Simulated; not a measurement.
# Run report: CClFI, molecular dynamics

CClFI, multiplicity 2, SMILES F[C](Cl)I, computed with UKS PBE/def2-SVP.

The geometry comes from this level: PBE0-D4/def2-TZVP. Figures and captions count atoms from 1; the log counts them from 0 in places.

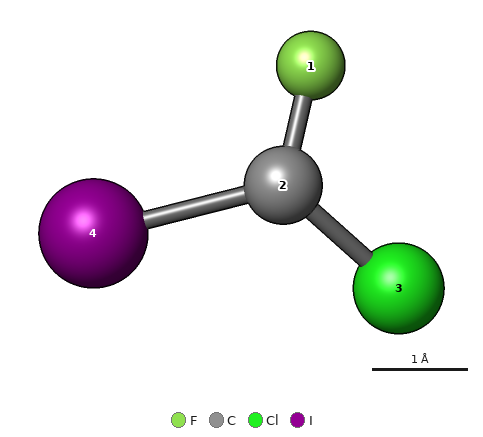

The input geometry (ball-and-stick view, seen on its broad side; atoms are numbered from 1 in the order of the input). Bond lengths as drawn: C–Cl 1.71 Å, C–F 1.32 Å and C–I 2.09 Å.

Input file
```yaml
crystal:
  periodic: [false, false, false]
  atoms:
    - {symbol: F, position_ang: [1.323474, 0.023191, 0.502691]}
    - {symbol: C, position_ang: [0.019388, 0.066030, 0.298125]}
    - {symbol: Cl, position_ang: [-0.728936, -1.459963, 0.453465]}
    - {symbol: I, position_ang: [-0.558425, 1.310441, -1.274582]}
basis:
  gaussian: {orbitals: def2-SVP}
magnetization: {spin_polarized: true, initial_magnetization: 1}
hamiltonian: {xc: {name: PBE}}
md: {timestep: 1 fs, n_steps: 50, ensemble: nvt_langevin, temperature: 300, initial_velocities: maxwell_boltzmann, friction: 0.01, seed: 815}
```

Hardware: 4 threads of Intel Xeon @ 2.80GHz, 23 GiB of memory available, shared host.

Launched with:
```bash
dft run in.yaml --threads 4 --pin off --events-out ev --progress --plain --max-ram 10444MiB
```

Log
```
Functional definition: PBE
  name "PBE"
  cite "Perdew, Burke & Ernzerhof, Phys. Rev. Lett. 77, 3865 (1996) doi:10.1103/PhysRevLett.77.3865"
  parent pbe
  parameter kappa = 0.804
  parameter beta = 0.06672455060314922
  exchange = pbe_x(kappa = kappa, mu = beta*pi^2/3)
  correlation = pbe_c(beta = beta)
817 factors; their error is unknown
mean field evaluation 1: about -24357.7903 eV, gradient 1.8e1 eV
mean field evaluation 2: about -24352.3052 eV, gradient 3.7e1 eV
mean field evaluation 4: about -24359.2715 eV, gradient 1.1e0 eV
mean field evaluation 8: about -24359.2775 eV, gradient 8.5e-2 eV
mean field evaluation 16: about -24359.2443 eV, gradient 7.0e-5 eV
mean field -24359.24430619 eV, -895.1857169635 hartree, gradient 6.2e-6 eV, S^2 0.752194; 0 other end points of the search recorded, 0 dependent functions left out
the calculation of the forces begins
reference -24359.24432810 eV, -895.1857177690 hartree; 29, 28 occupied and 43, 44 virtual orbitals, 817 factors
md step     0: t =     0.00 fs  T =   225.0 K  F+E_penalty+E_count = -24359.24430619 eV  E_kin = 0.116334 eV  (29 SCF iters)
these checks for a lower state are left out or cut short: starts, cluster_reference, orbital_swaps, neighbouring_geometries, increment
817 factors; their error is unknown
mean field -24359.24311866 eV, -895.1856733228 hartree, gradient 8.7e-6 eV, S^2 0.752197; 0 other end points of the search recorded, 0 dependent functions left out
the calculation of the forces begins
reference -24359.24314057 eV, -895.1856741280 hartree; 29, 28 occupied and 43, 44 virtual orbitals, 817 factors
md step     1: t =     1.00 fs  T =   218.0 K  F+E_penalty+E_count = -24359.24311866 eV  E_kin = 0.112696 eV  (30 SCF iters)
[... from here on the SCF iterations and repeated set-up lines of each step are left out, up to the last step ...]
md step     2: t =     2.00 fs  T =   238.8 K  F+E_penalty+E_count = -24359.23908963 eV  E_kin = 0.123459 eV  (30 SCF iters)
md step     3: t =     3.00 fs  T =   257.2 K  F+E_penalty+E_count = -24359.23306408 eV  E_kin = 0.132964 eV  (30 SCF iters)
md step     4: t =     4.00 fs  T =   243.6 K  F+E_penalty+E_count = -24359.22591499 eV  E_kin = 0.125931 eV  (32 SCF iters)
md step     5: t =     5.00 fs  T =   264.1 K  F+E_penalty+E_count = -24359.21739860 eV  E_kin = 0.136557 eV  (31 SCF iters)
md step     6: t =     6.00 fs  T =   207.3 K  F+E_penalty+E_count = -24359.20929788 eV  E_kin = 0.107208 eV  (32 SCF iters)
md step     7: t =     7.00 fs  T =   183.4 K  F+E_penalty+E_count = -24359.20454740 eV  E_kin = 0.094840 eV  (32 SCF iters)
md step     8: t =     8.00 fs  T =   189.9 K  F+E_penalty+E_count = -24359.20412388 eV  E_kin = 0.098175 eV  (31 SCF iters)
md step     9: t =     9.00 fs  T =   193.0 K  F+E_penalty+E_count = -24359.20909283 eV  E_kin = 0.099799 eV  (31 SCF iters)
md step    10: t =    10.00 fs  T =   218.5 K  F+E_penalty+E_count = -24359.21777072 eV  E_kin = 0.112964 eV  (31 SCF iters)
md step    11: t =    11.00 fs  T =   213.6 K  F+E_penalty+E_count = -24359.22760847 eV  E_kin = 0.110427 eV  (31 SCF iters)
md step    12: t =    12.00 fs  T =   234.8 K  F+E_penalty+E_count = -24359.23738569 eV  E_kin = 0.121414 eV  (31 SCF iters)
md step    13: t =    13.00 fs  T =   243.9 K  F+E_penalty+E_count = -24359.24605739 eV  E_kin = 0.126100 eV  (31 SCF iters)
md step    14: t =    14.00 fs  T =   273.7 K  F+E_penalty+E_count = -24359.25316418 eV  E_kin = 0.141492 eV  (30 SCF iters)
md step    15: t =    15.00 fs  T =   249.1 K  F+E_penalty+E_count = -24359.25739068 eV  E_kin = 0.128782 eV  (30 SCF iters)
md step    16: t =    16.00 fs  T =   246.8 K  F+E_penalty+E_count = -24359.25766017 eV  E_kin = 0.127624 eV  (30 SCF iters)
md step    17: t =    17.00 fs  T =   213.0 K  F+E_penalty+E_count = -24359.25378761 eV  E_kin = 0.110135 eV  (30 SCF iters)
md step    18: t =    18.00 fs  T =   205.0 K  F+E_penalty+E_count = -24359.24760829 eV  E_kin = 0.106015 eV  (29 SCF iters)
md step    19: t =    19.00 fs  T =   239.2 K  F+E_penalty+E_count = -24359.24109542 eV  E_kin = 0.123691 eV  (32 SCF iters)
md step    20: t =    20.00 fs  T =   215.9 K  F+E_penalty+E_count = -24359.23538485 eV  E_kin = 0.111614 eV  (32 SCF iters)
md step    21: t =    21.00 fs  T =   209.6 K  F+E_penalty+E_count = -24359.23155306 eV  E_kin = 0.108355 eV  (31 SCF iters)
md step    22: t =    22.00 fs  T =   213.2 K  F+E_penalty+E_count = -24359.23001074 eV  E_kin = 0.110254 eV  (32 SCF iters)
md step    23: t =    23.00 fs  T =   201.4 K  F+E_penalty+E_count = -24359.23079828 eV  E_kin = 0.104120 eV  (31 SCF iters)
md step    24: t =    24.00 fs  T =   160.1 K  F+E_penalty+E_count = -24359.23290030 eV  E_kin = 0.082772 eV  (31 SCF iters)
md step    25: t =    25.00 fs  T =   172.6 K  F+E_penalty+E_count = -24359.23419413 eV  E_kin = 0.089244 eV  (31 SCF iters)
md step    26: t =    26.00 fs  T =   173.1 K  F+E_penalty+E_count = -24359.23399163 eV  E_kin = 0.089497 eV  (31 SCF iters)
md step    27: t =    27.00 fs  T =   159.3 K  F+E_penalty+E_count = -24359.23256509 eV  E_kin = 0.082354 eV  (32 SCF iters)
md step    28: t =    28.00 fs  T =   166.4 K  F+E_penalty+E_count = -24359.23030731 eV  E_kin = 0.086038 eV  (32 SCF iters)
md step    29: t =    29.00 fs  T =   180.5 K  F+E_penalty+E_count = -24359.22727998 eV  E_kin = 0.093339 eV  (31 SCF iters)
md step    30: t =    30.00 fs  T =   175.6 K  F+E_penalty+E_count = -24359.22383075 eV  E_kin = 0.090807 eV  (33 SCF iters)
md step    31: t =    31.00 fs  T =   184.9 K  F+E_penalty+E_count = -24359.21997060 eV  E_kin = 0.095609 eV  (33 SCF iters)
md step    32: t =    32.00 fs  T =   201.4 K  F+E_penalty+E_count = -24359.21510226 eV  E_kin = 0.104128 eV  (33 SCF iters)
md step    33: t =    33.00 fs  T =   174.1 K  F+E_penalty+E_count = -24359.21000234 eV  E_kin = 0.090038 eV  (33 SCF iters)
md step    34: t =    34.00 fs  T =   127.2 K  F+E_penalty+E_count = -24359.20570108 eV  E_kin = 0.065790 eV  (25 SCF iters)
md step    35: t =    35.00 fs  T =   112.9 K  F+E_penalty+E_count = -24359.20209812 eV  E_kin = 0.058389 eV  (25 SCF iters)
md step    36: t =    36.00 fs  T =    99.1 K  F+E_penalty+E_count = -24359.19970350 eV  E_kin = 0.051249 eV  (26 SCF iters)
md step    37: t =    37.00 fs  T =    81.3 K  F+E_penalty+E_count = -24359.19920742 eV  E_kin = 0.042026 eV  (25 SCF iters)
md step    38: t =    38.00 fs  T =    91.2 K  F+E_penalty+E_count = -24359.20010243 eV  E_kin = 0.047153 eV  (30 SCF iters)
md step    39: t =    39.00 fs  T =    91.9 K  F+E_penalty+E_count = -24359.20220151 eV  E_kin = 0.047502 eV  (26 SCF iters)
md step    40: t =    40.00 fs  T =   100.8 K  F+E_penalty+E_count = -24359.20531476 eV  E_kin = 0.052130 eV  (26 SCF iters)
md step    41: t =    41.00 fs  T =    97.4 K  F+E_penalty+E_count = -24359.20917468 eV  E_kin = 0.050364 eV  (32 SCF iters)
md step    42: t =    42.00 fs  T =   119.3 K  F+E_penalty+E_count = -24359.21368267 eV  E_kin = 0.061674 eV  (32 SCF iters)
md step    43: t =    43.00 fs  T =   159.4 K  F+E_penalty+E_count = -24359.21850357 eV  E_kin = 0.082428 eV  (32 SCF iters)
md step    44: t =    44.00 fs  T =   160.9 K  F+E_penalty+E_count = -24359.22324273 eV  E_kin = 0.083185 eV  (32 SCF iters)
md step    45: t =    45.00 fs  T =   169.0 K  F+E_penalty+E_count = -24359.22768899 eV  E_kin = 0.087389 eV  (32 SCF iters)
md step    46: t =    46.00 fs  T =   142.2 K  F+E_penalty+E_count = -24359.23206495 eV  E_kin = 0.073539 eV  (32 SCF iters)
md step    47: t =    47.00 fs  T =   112.3 K  F+E_penalty+E_count = -24359.23601920 eV  E_kin = 0.058054 eV  (32 SCF iters)
md step    48: t =    48.00 fs  T =   106.4 K  F+E_penalty+E_count = -24359.23941931 eV  E_kin = 0.055010 eV  (32 SCF iters)
md step    49: t =    49.00 fs  T =   130.3 K  F+E_penalty+E_count = -24359.24283903 eV  E_kin = 0.067350 eV  (32 SCF iters)
these checks for a lower state are left out or cut short: starts, cluster_reference, orbital_swaps, neighbouring_geometries, increment
817 factors; their error is unknown
mean field -24359.24641461 eV, -895.1857944466 hartree, gradient 2.7e-5 eV, S^2 0.752602; 0 other end points of the search recorded, 0 dependent functions left out
the calculation of the forces begins
reference -24359.24643682 eV, -895.1857952629 hartree; 29, 28 occupied and 43, 44 virtual orbitals, 817 factors
817 factors; their error is unknown
mean field evaluation 416: about -24359.2464 eV, gradient 3.3e-4 eV
mean field -24359.24641461 eV, -895.1857944466 hartree, gradient 2.6e-5 eV, S^2 0.752602; 1 other end points of the search recorded, 0 dependent functions left out
the calculation of the forces begins
reference -24359.24643682 eV, -895.1857952629 hartree; 29, 28 occupied and 43, 44 virtual orbitals, 817 factors
md step    50: t =    50.00 fs  T =   148.2 K  F+E_penalty+E_count = -24359.24641461 eV  E_kin = 0.076643 eV  (30 SCF iters)
```

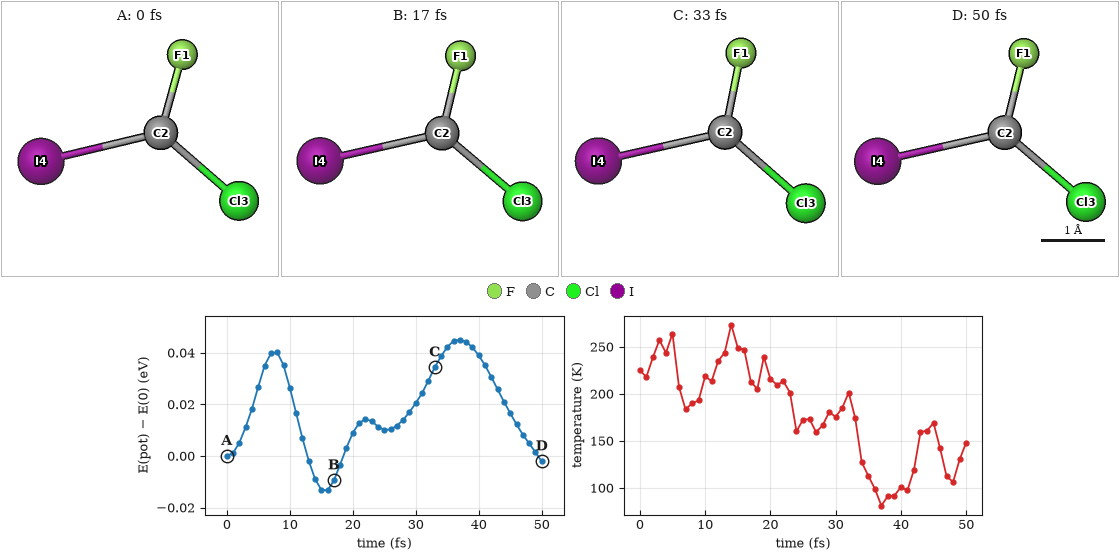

Frames of the molecular dynamics (ball-and-stick, seen on its broad side) above the curves, on which the letters mark them. The trajectory kept here has 51 frames over 50 fs. The temperature starts at 225 K, ranges from 81 to 274 K and averages 140 K over the second half. The potential energy ends 0.002 eV below its first value. After an unweighted best fit of the last frame on the first, the root-mean-square displacement is 0.06 Å.

```
Total energy: -24359.24643682 eV, -895.1857952629 hartree
Atom 0 at     1.257963     0.091699     0.677734 Å, force    -0.190849    -0.220270    -0.054981 eV/Å
Atom 1 at    -0.039411     0.071532     0.405437 Å, force    -0.177354     0.217249    -0.124181 eV/Å
Atom 2 at    -0.787671    -1.505978     0.584495 Å, force     0.303065     0.447312    -0.198602 eV/Å
Atom 3 at    -0.536706     1.336560    -1.327558 Å, force     0.065138    -0.444291     0.377765 eV/Å
Dipole moment:    -0.025052    -0.045037    -0.052875 e Å
```

Trajectory as extended XYZ (Å, eV, eV/Å), 22 of the 51 frames kept, from step=0 to step=50
```
4
Properties=species:S:1:pos:R:3:forces:R:3 step=0 time_fs=0.0 energy=-24359.24431 temperature=225.0
F     1.3235    0.0232    0.5027    0.5510   0.0246   0.0912
C     0.0194    0.0660    0.2981    0.0154   0.1420   0.4182
Cl   -0.7289   -1.4600    0.4535   -0.3488  -0.6419   0.0737
I    -0.5584    1.3104   -1.2746   -0.2176   0.4753  -0.5832
4
Properties=species:S:1:pos:R:3:forces:R:3 step=2 time_fs=2.0 energy=-24359.23909 temperature=238.8
F     1.3202    0.0270    0.5049   -0.0435   0.0848   0.0331
C    -0.0019    0.0721    0.3015    0.7077   0.0565   0.5170
Cl   -0.7293   -1.4602    0.4588   -0.4052  -0.6468   0.0722
I    -0.5561    1.3095   -1.2767   -0.2589   0.5054  -0.6223
4
Properties=species:S:1:pos:R:3:forces:R:3 step=5 time_fs=5.0 energy=-24359.21740 temperature=264.1
F     1.3155    0.0364    0.5093   -0.7906   0.1189  -0.0015
C    -0.0331    0.0790    0.3136    1.5454   0.0490   0.5219
Cl   -0.7319   -1.4617    0.4658   -0.4551  -0.6596   0.0797
I    -0.5524    1.3095   -1.2807   -0.2997   0.4917  -0.6001
4
Properties=species:S:1:pos:R:3:forces:R:3 step=7 time_fs=7.0 energy=-24359.20455 temperature=183.4
F     1.3118    0.0421    0.5122   -1.0751   0.1252   0.0011
C    -0.0481    0.0837    0.3215    1.8376   0.0001   0.4980
Cl   -0.7351   -1.4638    0.4716   -0.4448  -0.5945   0.0743
I    -0.5498    1.3102   -1.2834   -0.3177   0.4691  -0.5734
4
Properties=species:S:1:pos:R:3:forces:R:3 step=10 time_fs=10.0 energy=-24359.21777 temperature=218.5
F     1.3011    0.0471    0.5196   -1.0010   0.1165   0.0590
C    -0.0554    0.0896    0.3368    1.6797  -0.1385   0.3698
Cl   -0.7402   -1.4713    0.4800   -0.3618  -0.3756   0.0546
I    -0.5465    1.3114   -1.2876   -0.3169   0.3976  -0.4834
4
Properties=species:S:1:pos:R:3:forces:R:3 step=12 time_fs=12.0 energy=-24359.23739 temperature=234.8
F     1.2918    0.0512    0.5244   -0.6886   0.0758   0.1371
C    -0.0529    0.0908    0.3489    1.2861  -0.1793   0.2182
Cl   -0.7427   -1.4784    0.4852   -0.2863  -0.2292   0.0444
I    -0.5441    1.3122   -1.2899   -0.3112   0.3327  -0.3997
4
Properties=species:S:1:pos:R:3:forces:R:3 step=14 time_fs=14.0 energy=-24359.25316 temperature=273.7
F     1.2822    0.0559    0.5283   -0.1928   0.0144   0.2385
C    -0.0459    0.0918    0.3613    0.6927  -0.2116   0.0456
Cl   -0.7459   -1.4856    0.4905   -0.1930  -0.0744   0.0359
I    -0.5411    1.3132   -1.2919   -0.3068   0.2716  -0.3201
4
Properties=species:S:1:pos:R:3:forces:R:3 step=17 time_fs=17.0 energy=-24359.25379 temperature=213.0
F     1.2698    0.0621    0.5348    0.7781  -0.1113   0.3974
C    -0.0303    0.0882    0.3787   -0.4557  -0.1606  -0.2395
Cl   -0.7521   -1.4969    0.4980   -0.0391   0.1089   0.0260
I    -0.5382    1.3152   -1.2954   -0.2833   0.1629  -0.1838
4
Properties=species:S:1:pos:R:3:forces:R:3 step=19 time_fs=19.0 energy=-24359.24110 temperature=239.2
F     1.2650    0.0651    0.5405    1.2585  -0.1717   0.4668
C    -0.0225    0.0873    0.3886   -1.0540  -0.1644  -0.3788
Cl   -0.7565   -1.5037    0.5036    0.0591   0.2371   0.0168
I    -0.5362    1.3168   -1.2982   -0.2636   0.0991  -0.1048
4
Properties=species:S:1:pos:R:3:forces:R:3 step=21 time_fs=21.0 energy=-24359.23155 temperature=209.6
F     1.2644    0.0685    0.5476    1.4173  -0.2294   0.4904
C    -0.0181    0.0853    0.3979   -1.3397  -0.1502  -0.4798
Cl   -0.7624   -1.5100    0.5110    0.1596   0.3542   0.0057
I    -0.5349    1.3188   -1.3008   -0.2372   0.0254  -0.0163
4
Properties=species:S:1:pos:R:3:forces:R:3 step=24 time_fs=24.0 energy=-24359.23290 temperature=160.1
F     1.2696    0.0753    0.5594    0.9970  -0.3073   0.4518
C    -0.0204    0.0787    0.4107   -1.0697  -0.0564  -0.5701
Cl   -0.7699   -1.5178    0.5220    0.2737   0.4525  -0.0041
I    -0.5331    1.3208   -1.3044   -0.2009  -0.0889   0.1224
4
Properties=species:S:1:pos:R:3:forces:R:3 step=26 time_fs=26.0 energy=-24359.23399 temperature=173.1
F     1.2751    0.0801    0.5669    0.5406  -0.3487   0.4062
C    -0.0247    0.0754    0.4186   -0.6941  -0.0102  -0.6024
Cl   -0.7738   -1.5223    0.5286    0.3351   0.5121  -0.0079
I    -0.5320    1.3214   -1.3065   -0.1816  -0.1532   0.2041
4
Properties=species:S:1:pos:R:3:forces:R:3 step=29 time_fs=29.0 energy=-24359.22728 temperature=180.5
F     1.2828    0.0859    0.5799   -0.0826  -0.3962   0.3341
C    -0.0310    0.0724    0.4291   -0.1869   0.0228  -0.6329
Cl   -0.7800   -1.5283    0.5374    0.4194   0.6124  -0.0155
I    -0.5298    1.3225   -1.3103   -0.1499  -0.2389   0.3143
4
Properties=species:S:1:pos:R:3:forces:R:3 step=31 time_fs=31.0 energy=-24359.21997 temperature=184.9
F     1.2869    0.0894    0.5914   -0.3795  -0.4175   0.2771
C    -0.0329    0.0712    0.4334    0.0200   0.0184  -0.6223
Cl   -0.7836   -1.5326    0.5437    0.4792   0.6932  -0.0304
I    -0.5294    1.3234   -1.3132   -0.1197  -0.2940   0.3756
4
Properties=species:S:1:pos:R:3:forces:R:3 step=33 time_fs=33.0 energy=-24359.21000 temperature=174.1
F     1.2891    0.0935    0.6033   -0.5191  -0.4420   0.2396
C    -0.0324    0.0711    0.4393    0.0622   0.0146  -0.6384
Cl   -0.7881   -1.5358    0.5494    0.5444   0.7720  -0.0393
I    -0.5298    1.3246   -1.3167   -0.0875  -0.3446   0.4381
4
Properties=species:S:1:pos:R:3:forces:R:3 step=36 time_fs=36.0 energy=-24359.19970 temperature=99.1
F     1.2900    0.0970    0.6191   -0.6730  -0.4557   0.1896
C    -0.0332    0.0726    0.4460    0.1195  -0.0010  -0.6374
Cl   -0.7949   -1.5370    0.5570    0.6050   0.8492  -0.0498
I    -0.5300    1.3259   -1.3200   -0.0515  -0.3925   0.4976
4
Properties=species:S:1:pos:R:3:forces:R:3 step=38 time_fs=38.0 energy=-24359.20010 temperature=91.2
F     1.2873    0.0980    0.6277   -0.6739  -0.4478   0.1606
C    -0.0343    0.0734    0.4458    0.0957   0.0001  -0.6071
Cl   -0.7976   -1.5359    0.5612    0.6119   0.8596  -0.0636
I    -0.5305    1.3272   -1.3221   -0.0337  -0.4119   0.5101
4
Properties=species:S:1:pos:R:3:forces:R:3 step=40 time_fs=40.0 energy=-24359.20531 temperature=100.8
F     1.2822    0.0978    0.6374   -0.5956  -0.4250   0.1386
C    -0.0356    0.0740    0.4449    0.0210   0.0123  -0.5736
Cl   -0.7984   -1.5334    0.5652    0.5922   0.8369  -0.0770
I    -0.5308    1.3283   -1.3238   -0.0177  -0.4243   0.5120
4
Properties=species:S:1:pos:R:3:forces:R:3 step=43 time_fs=43.0 energy=-24359.21850 temperature=159.4
F     1.2740    0.0967    0.6518   -0.4600  -0.3764   0.0838
C    -0.0372    0.0732    0.4363   -0.0871   0.0450  -0.4528
Cl   -0.7965   -1.5291    0.5716    0.5379   0.7714  -0.1161
I    -0.5329    1.3310   -1.3246    0.0092  -0.4400   0.4850
4
Properties=species:S:1:pos:R:3:forces:R:3 step=45 time_fs=45.0 energy=-24359.22769 temperature=169.0
F     1.2695    0.0968    0.6619   -0.4129  -0.3361   0.0282
C    -0.0379    0.0735    0.4269   -0.1100   0.0696  -0.3350
Cl   -0.7950   -1.5234    0.5764    0.4925   0.7137  -0.1486
I    -0.5342    1.3332   -1.3256    0.0304  -0.4472   0.4553
4
Properties=species:S:1:pos:R:3:forces:R:3 step=48 time_fs=48.0 energy=-24359.23942 temperature=106.4
F     1.2635    0.0941    0.6726   -0.3138  -0.2752  -0.0333
C    -0.0384    0.0718    0.4137   -0.1351   0.1614  -0.1989
Cl   -0.7915   -1.5132    0.5816    0.3931   0.5662  -0.1821
I    -0.5355    1.3356   -1.3271    0.0557  -0.4525   0.4143
4
Properties=species:S:1:pos:R:3:forces:R:3 step=50 time_fs=50.0 energy=-24359.24642 temperature=148.2
F     1.2580    0.0917    0.6777   -0.1908  -0.2203  -0.0550
C    -0.0394    0.0715    0.4054   -0.1774   0.2172  -0.1242
Cl   -0.7877   -1.5060    0.5845    0.3031   0.4473  -0.1986
I    -0.5367    1.3366   -1.3276    0.0651  -0.4443   0.3778
```

Results in brief

```tsv
quantity	value
outcome	finished
mean temperature over the second half	140 K
trajectory	50 steps, 50 fs
ensemble	nvt_langevin
temperature in the input	300 K
time step	1 fs
potential energy (last step)	−24359.2464 eV
⟨S²⟩ (last step)	0.753
SCF solution under orbital rotations (last step)	stable
largest force (length of the vector) (last step)	0.587 eV/Å
dipole moment (last step)	0.35 D
wall time	34 s (CPU time 2 min)
peak memory	0.34 GiB
```

So short a trajectory is not equilibrated. The logged temperature at the start can lie below the typed one, since it is counted over all degrees of freedom. The mean temperature stays far from the 300 K of the thermostat over the second half: the run isn't equilibrated.
